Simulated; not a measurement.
**B₂+ (quartet): correlated methods under varied settings at distance B1–B2 = 1.628 Å**

What do other methods and options give for B₂+ (quartet) at this geometry, and how long do they take?

Program: an electronic-structure code, Gaussian basis. Level of theory: the settings change from run to run. These are calculated values, not measurements.

29 further runs of the same task are left out: 8 for a known fault of the program, 15 that didn't finish, 6 set aside as unsound or not needed. Runs told in other sessions of the task aren't counted.

### Step 1. The system

The geometry derives from a PBE0/def2-TZVP stationary point (not a proven minimum). One bond is set to the value named and the two fragments are kept rigid.

2 atoms, charge 1, spin multiplicity 4.

Atoms are counted from 1 here; the program's logs count them from 0.

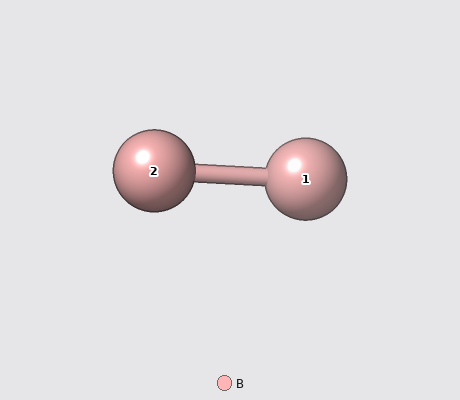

The structure; boron pink; atoms are numbered from 1 in the order of the file.

### Step 2. BCCD(T) on ROHF/pcseg-2

Input file in.yaml:

```yaml
crystal:
  periodic: [false, false, false]
  atoms:
    - {symbol: B, position_ang: [0.000000, 0.000000, 0.000000]}
    - {symbol: B, position_ang: [0.000000, 0.000000, 1.628200]}
basis:
  gaussian: {orbitals: pcseg-2}
total_charge: 1
magnetization: {spin_polarized: false, initial_magnetization: 3}
correlation: {method: bccd_t, electrons: valence}
```

Launch:

```console
> dft run in.yaml --threads 1 --pin off --events-out ev --progress --plain --max-ram 2393MiB
```

Log:

```text
Functional definition: HF
  name "HF"
  cite "Fock, Z. Phys. 61, 126 (1930) doi:10.1007/BF01340294"
  parent pbe
  exchange = exact_x
  correlation = 0
367 factors; integrals over basis functions are off by at most 6.7e-4 eV
mean field evaluation 1: about -1326.8210 eV, gradient 6.9e0 eV
mean field evaluation 2: about -1326.8499 eV, gradient 6.9e0 eV
mean field evaluation 4: about -1327.0959 eV, gradient 4.1e-1 eV
mean field evaluation 8: about -1327.0974 eV, gradient 5.7e-4 eV
mean field evaluation 16: about -1327.1268 eV, gradient 6.3e-1 eV
mean field evaluation 32: about -1328.8945 eV, gradient 3.2e-1 eV
mean field evaluation 64: about -1328.8967 eV, gradient 3.9e-6 eV
mean field evaluation 96: about -1328.8967 eV, gradient 2.3e-3 eV
mean field evaluation 128: about -1323.8761 eV, gradient 1.5e-1 eV
mean field evaluation 160: about -1328.8967 eV, gradient 3.7e-2 eV
mean field -1328.89667200 eV, -48.8360519374 hartree, gradient 2.8e-7 eV, S^2 3.750000; 11 other end points of the search recorded, 0 dependent functions left out
mean field evaluation 192: about -1328.9289 eV, gradient 4.3e-1 eV
determinant -1328.89667200 eV, -48.8360519374 hartree, with singles and doubles -1331.20562802 eV, -48.9209045060 hartree
determinant -1327.09739816 eV, -48.7699298436 hartree, with singles and doubles -1330.59664610 eV, -48.8985248332 hartree
2 core orbitals not correlated: weight in the atoms' cores, before any rotation towards them, 1.000 or more for the frozen orbitals, at most 0.000 for the correlated occupied ones
reference -1328.89667200 eV, -48.8360519374 hartree; 4, 1 occupied and 54, 57 virtual orbitals, 367 factors
second order -1.75888124 eV of doubles, -0.02690804 eV of singles
cycle   1  -2.27267527 eV  change   -1.9e-1 eV  update   2.0e-2
cycle   2  -2.28774418 eV  change   -1.5e-2 eV  update   7.2e-3
cycle   3  -2.29441141 eV  change   -6.7e-3 eV  update   3.4e-3
cycle   4  -2.29683798 eV  change   -2.4e-3 eV  update   1.4e-3
cycle   5  -2.29691537 eV  change   -7.7e-5 eV  update   4.1e-4
cycle   6  -2.29689936 eV  change    1.6e-5 eV  update   1.4e-4
cycle   7  -2.29687934 eV  change    2.0e-5 eV  update   6.3e-5
cycle   8  -2.29686735 eV  change    1.2e-5 eV  update   2.2e-5
cycle   9  -2.29686905 eV  change   -1.7e-6 eV  update   6.9e-6
cycle  10  -2.29687065 eV  change   -1.6e-6 eV  update   2.2e-6
perturbative correction -0.07979662 eV, -0.0029324716 hartree
Total energy: -1331.27333926 eV, -48.9233928484 hartree
```

Wall time 1.9 s (1 thread of Arm Neoverse V1, shared host).

From the report: correlation -2.3767 eV; largest double amplitude 0.08.

### Step 3. CCSD on ROHF/def2-SVPD

in.yaml: that of step 2 with these lines changed.

```diff
@@ -6,5 +6,5 @@
 basis:
-  gaussian: {orbitals: pcseg-2}
+  gaussian: {orbitals: def2-SVPD}
 total_charge: 1
 magnetization: {spin_polarized: false, initial_magnetization: 3}
-correlation: {method: bccd_t, electrons: valence}
+correlation: {method: ccsd, electrons: valence}
```

Launched as before.

Log:

```text
Functional definition: HF
  name "HF"
  cite "Fock, Z. Phys. 61, 126 (1930) doi:10.1007/BF01340294"
  parent pbe
  exchange = exact_x
  correlation = 0
400 factors; integrals over basis functions are off by at most 9.8e-4 eV
mean field evaluation 1: about -1325.4889 eV, gradient 5.7e0 eV
mean field evaluation 2: about -1325.5045 eV, gradient 5.7e0 eV
mean field evaluation 4: about -1325.7170 eV, gradient 3.7e-1 eV
mean field evaluation 8: about -1325.7183 eV, gradient 4.3e-4 eV
mean field evaluation 16: about -1325.7668 eV, gradient 6.2e-1 eV
mean field evaluation 32: about -1327.0571 eV, gradient 5.5e0 eV
mean field evaluation 64: about -1327.5729 eV, gradient 2.4e-1 eV
mean field evaluation 96: about -1325.7183 eV, gradient 2.1e-3 eV
mean field evaluation 128: about -1322.7776 eV, gradient 5.8e-3 eV
mean field evaluation 160: about -1325.6991 eV, gradient 1.6e-1 eV
mean field -1327.57323084 eV, -48.7874163720 hartree, gradient 5.3e-7 eV, S^2 3.750000; 11 other end points of the search recorded, 0 dependent functions left out
mean field evaluation 192: about -1327.6031 eV, gradient 7.3e-1 eV
determinant -1327.57323084 eV, -48.7874163720 hartree, with singles and doubles -1329.60117016 eV, -48.8619417674 hartree
determinant -1325.71827940 eV, -48.7192481640 hartree, with singles and doubles -1328.95777390 eV, -48.8382973909 hartree
2 core orbitals not correlated: weight in the atoms' cores, before any rotation towards them, 1.000 or more for the frozen orbitals, at most 0.000 for the correlated occupied ones
reference -1327.57323084 eV, -48.7874163720 hartree; 4, 1 occupied and 34, 37 virtual orbitals, 400 factors
second order -1.49196513 eV of doubles, -0.02383344 eV of singles
cycle   1  -2.02827452 eV  change   -9.6e-2 eV  update   1.9e-2
cycle   2  -2.04352174 eV  change   -1.5e-2 eV  update   7.5e-3
cycle   3  -2.05248347 eV  change   -9.0e-3 eV  update   3.1e-3
cycle   4  -2.05534232 eV  change   -2.9e-3 eV  update   1.2e-3
cycle   5  -2.05559300 eV  change   -2.5e-4 eV  update   3.8e-4
cycle   6  -2.05556146 eV  change    3.2e-5 eV  update   1.4e-4
cycle   7  -2.05550710 eV  change    5.4e-5 eV  update   6.4e-5
cycle   8  -2.05548711 eV  change    2.0e-5 eV  update   2.5e-5
cycle   9  -2.05548809 eV  change   -9.8e-7 eV  update   8.2e-6
cycle  10  -2.05548939 eV  change   -1.3e-6 eV  update   2.7e-6
Total energy: -1329.62872024 eV, -48.8629542140 hartree
```

Run time: 0.9 s. Hardware: 1 thread of Arm Neoverse V1, shared host.

From the report: correlation -2.0555 eV; T1 0.021; largest double amplitude 0.08.

### Step 4. FCI/def2-SVP

Input file in.yaml:

```yaml
crystal:
  periodic: [false, false, false]
  atoms:
    - {symbol: B, position_ang: [0.000000, 0.000000, 0.000000]}
    - {symbol: B, position_ang: [0.000000, 0.000000, 1.628200]}
basis:
  gaussian: {orbitals: def2-SVP}
total_charge: 1
magnetization: {spin_polarized: false, initial_magnetization: 3}
correlation: {method: fci, electrons: valence}
scf: {lower_state_search: off}
```

The command is unchanged.

Log:

```text
Functional definition: HF
  name "HF"
  cite "Fock, Z. Phys. 61, 126 (1930) doi:10.1007/BF01340294"
  parent pbe
  exchange = exact_x
  correlation = 0
these checks for a lower state are left out or cut short: stability, starts, cluster_reference, orbital_swaps, neighbouring_geometries, increment
482 factors; integrals over basis functions are off by at most 1.4e-7 eV
mean field evaluation 1: about -1325.4706 eV, gradient 5.6e0 eV
mean field evaluation 2: about -1325.4759 eV, gradient 5.6e0 eV
mean field evaluation 4: about -1325.6832 eV, gradient 3.7e-1 eV
mean field evaluation 8: about -1325.6846 eV, gradient 2.2e-4 eV
mean field -1325.68462609 eV, -48.7180114273 hartree, gradient 1.6e-6 eV, S^2 3.750000; 0 other end points of the search recorded, 0 dependent functions left out
2 core orbitals not correlated: weight in the atoms' cores, before any rotation towards them, 1.000 or more for the frozen orbitals, at most 0.000 for the correlated occupied ones
reference -1325.68462609 eV, -48.7180114273 hartree; 4, 1 occupied and 22, 25 virtual orbitals, 482 factors
state -1329.63832632 eV, -48.8633072312 hartree
Total energy: -1329.63832632 eV, -48.8633072312 hartree
Checks for a lower state left out: stability, starts, cluster_reference, orbital_swaps, neighbouring_geometries, increment
```

Run time: 3.6 s. Hardware: 1 thread of Arm Neoverse V1, shared host.

From the report: 48,574 determinants, symmetry B3g.

### Step 5. MRCISD+Q(9,8)/STO-3G

Input file in.yaml:

```yaml
crystal:
  periodic: [false, false, false]
  atoms:
    - {symbol: B, position_ang: [0.000000, 0.000000, 0.000000]}
    - {symbol: B, position_ang: [0.000000, 0.000000, 1.628200]}
basis:
  gaussian: {orbitals: STO-3G}
total_charge: 1
magnetization: {spin_polarized: false, initial_magnetization: 3}
correlation: {method: fic_mrcisd_q, electrons: all, active_space: {window: {electrons: 9, orbitals: 8}}}
```

Launched as before.

Log:

```text
Functional definition: HF
  name "HF"
  cite "Fock, Z. Phys. 61, 126 (1930) doi:10.1007/BF01340294"
  parent pbe
  exchange = exact_x
  correlation = 0
126 factors; integrals over basis functions are off by at most 2.8e-4 eV
mean field evaluation 1: about -1310.0497 eV, gradient 3.8e0 eV
mean field evaluation 2: about -1310.0544 eV, gradient 3.8e0 eV
mean field evaluation 4: about -1310.1926 eV, gradient 6.6e-2 eV
mean field evaluation 8: about -1310.1926 eV, gradient 1.3e-6 eV
mean field evaluation 16: about -1312.2513 eV, gradient 2.3e0 eV
mean field evaluation 32: about -1310.1926 eV, gradient 5.8e-2 eV
mean field -1312.34962268 eV, -48.2279590910 hartree, gradient 9.3e-7 eV, S^2 3.750000; 9 other end points of the search recorded, 0 dependent functions left out
reference -1312.34962268 eV, -48.2279590910 hartree; 6, 3 occupied and 4, 7 virtual orbitals, 126 factors
state -1313.34781037 eV, -48.2646418120 hartree
contracted CI cycle   1: correlation 0.00000000 eV, 0.0000000000 hartree, residual 3.05e0 eV
contracted CI cycle   2: correlation -0.30263613 eV, -0.0111216727 hartree, residual 1.66e0 eV
contracted CI cycle   3: correlation -0.32758158 eV, -0.0120384010 hartree, residual 4.46e-1 eV
contracted CI cycle   4: correlation -0.33074308 eV, -0.0121545840 hartree, residual 1.73e-1 eV
contracted CI cycle   5: correlation -0.33118711 eV, -0.0121709020 hartree, residual 7.21e-2 eV
contracted CI cycle   6: correlation -0.33126447 eV, -0.0121737446 hartree, residual 4.03e-2 eV
contracted CI cycle   7: correlation -0.33128319 eV, -0.0121744326 hartree, residual 8.50e-3 eV
contracted CI cycle   8: correlation -0.33128475 eV, -0.0121744901 hartree, residual 5.21e-3 eV
contracted CI cycle   9: correlation -0.33128510 eV, -0.0121745027 hartree, residual 1.85e-3 eV
contracted CI cycle  10: correlation -0.33128514 eV, -0.0121745045 hartree, residual 6.19e-4 eV
state -1313.34781037 eV, -48.2646418120 hartree; corrected -1313.68445865 eV, -48.2770134081 hartree
Total energy: -1313.68445865 eV, -48.2770134081 hartree
```

Run time: 4.2 s. Hardware: 1 thread of Arm Neoverse V1, shared host.

From the report: 396 determinants; active occupations 2.00, 2.00, 1.96, 1.01, 0.99, 0.98, 0.04, 0.02.

### Step 6. MP2 on UHF/6-31G

Input file in.yaml:

```yaml
crystal:
  periodic: [false, false, false]
  atoms:
    - {symbol: B, position_ang: [0.000000, 0.000000, 0.000000]}
    - {symbol: B, position_ang: [0.000000, 0.000000, 1.628200]}
basis:
  gaussian: {orbitals: 6-31G}
total_charge: 1
magnetization: {spin_polarized: true, initial_magnetization: 3}
correlation: {method: mp2, electrons: outside_noble_gas}
output: {forces: true}
```

Same command.

Log:

```text
Functional definition: HF
  name "HF"
  cite "Fock, Z. Phys. 61, 126 (1930) doi:10.1007/BF01340294"
  parent pbe
  exchange = exact_x
  correlation = 0
252 factors; integrals over basis functions are off by at most 1.7e-4 eV
mean field evaluation 1: about -1326.6978 eV, gradient 4.8e0 eV
mean field evaluation 2: about -1326.7124 eV, gradient 4.8e0 eV
mean field evaluation 4: about -1327.0975 eV, gradient 8.4e-1 eV
mean field evaluation 8: about -1327.1186 eV, gradient 8.1e-4 eV
mean field evaluation 16: about -1328.3022 eV, gradient 3.3e0 eV
mean field evaluation 32: about -1327.1022 eV, gradient 2.9e-3 eV
mean field evaluation 64: about -1328.5055 eV, gradient 4.2e-2 eV
mean field -1328.50550183 eV, -48.8216766989 hartree, gradient 1.8e-6 eV, S^2 3.750477; 9 other end points of the search recorded, 0 dependent functions left out
2 core orbitals not correlated: weight in the atoms' cores, before any rotation towards them, 1.000 or more for the frozen orbitals, at most 0.000 for the correlated occupied ones
reference -1328.50550183 eV, -48.8216766989 hartree; 4, 1 occupied and 12, 15 virtual orbitals, 252 factors
second order -0.95655270 eV of doubles, -0.00000000 eV of singles
the calculation of the forces begins
Total energy: -1329.46205453 eV, -48.8568293623 hartree
Atom 0 at     0.000000     0.000000     0.000000 Å, force    -0.000000     0.000000    -0.437778 eV/Å
Atom 1 at     0.000000     0.000000     1.628200 Å, force     0.000000    -0.000000     0.437778 eV/Å
Dipole moment:     0.000000    -0.000000     0.000000 e Å
```

It took 0.18 s on 1 thread of Arm Neoverse V1, shared host.

From the report: ⟨S²⟩ of the determinant 3.750 (pure quartet: 3.75).

### Step 7. All runs side by side

| level | correlated | functions | energy (eV) | time |
| --- | --- | --- | --- | --- |
| BCCD(T) on ROHF/pcseg-2 | valence | 60 | -1331.2733 | 1.9 s |
| CCSD on ROHF/def2-SVPD | valence | 40 | -1329.6287 | 0.9 s |
| FCI/def2-SVP | valence | 28 | -1329.6383 | 3.6 s |
| MRCISD+Q(9,8)/STO-3G | all | 10 | -1313.6845 | 4.2 s |
| MP2 on UHF/6-31G | outside noble gas | 18 | -1329.4621 | 0.18 s |

### Step 8. Summary of results

| quantity | value |
| --- | --- |
| runs | 5 |
| quickest | MP2 on UHF/6-31G, 0.18 s |
| slowest | MRCISD+Q(9,8)/STO-3G, 4.2 s |

In words: Total energies in different bases, with other cores or another treatment of relativity can't be set against each other. MRCISD+Q(9,8)/STO-3G took 23 times as long as MP2 on UHF/6-31G; the jobs differ in more than the method.
